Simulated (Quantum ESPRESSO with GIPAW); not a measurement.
# Calculated ¹⁹F NMR of ZnF₂

ZnF₂, tetragonal, space group P4₂/mnm (No. 136). Shieldings were computed by the GIPAW method with PBEsol in Quantum ESPRESSO, after the atoms had been relaxed in the given cell. A straight line, fitted to 13 measured shifts of other solids with a scatter of 7.2 ppm, turns shielding into shift; the zero is CFCl₃. The spectrum is drawn from the tensors for spinning at 30 kHz in 9.4 T, with lines 2.0 ppm wide; couplings between nuclei are left out.

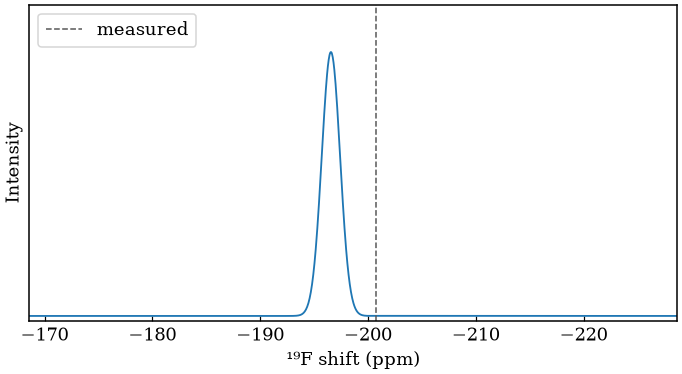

All F atoms are equivalent, each with three Zn at 2.02 to 2.04 Å.

Measured shift (dashed): −200.7 ppm, in “NMR parameters in alkali, alkaline earth and rare earth fluorides from first principle calculations” (2011, arXiv:1105.1645), which quotes earlier work. The calculation misses it by 4.1 ppm.

Measured cost of this study's runs, whether or not they are used above (PBEsol, ZnF2, 6 atoms, k-mesh 5×5×7, cutoff 55 Ry), all on 4 MPI ranks of Arm Neoverse V1, shared host:

| program | run | wall time |
| --- | --- | --- |
| Quantum ESPRESSO's pw.x | SCF | 25 s |
| Quantum ESPRESSO's gipaw.x | NMR shieldings | 4.6 min |

Each time is that of one step. Some steps read the files of earlier runs, which need not all be listed here.

[This study's Quantum ESPRESSO runs used a patched development version (8.0dev).]
